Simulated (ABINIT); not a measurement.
# Neighbours in IrO₂, shell by shell

IrO₂ in the tetragonal space group P4₂/mnm; a = 4.475 Å and c = 3.158 Å. The picture shows the structure after relaxing cell and atoms with PBEsol in ABINIT.

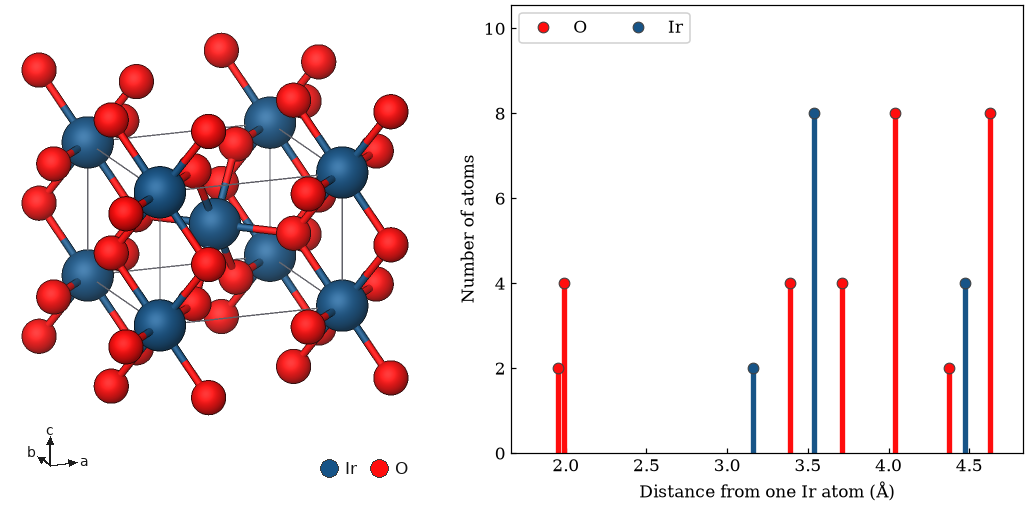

Counting outward from one Ir, the atoms come in shells: 2 O at 1.95 Å, 4 O at 1.99 Å, 2 Ir at 3.16 Å and 4 O at 3.39 Å. These are the distances at which a pair distribution function of the crystal peaks. The nearest other Ir atoms lie 3.16 Å away, 1.62 times as far as the first shell.

```
distance (Å)  element  atoms
       1.954        O      2
       1.989        O      4
       3.158       Ir      2
       3.388        O      4
       3.536       Ir      8
       3.713        O      4
       4.040        O      8
       4.374        O      2
       4.475       Ir      4
       4.631        O      8
```

Run time: 5.9 min on 4 MPI ranks of Arm Neoverse V1, shared host (ABINIT, relax cell and atoms, PBEsol, IrO2, 6 atoms, k-mesh 6×6×8, cutoff 544.2 eV).
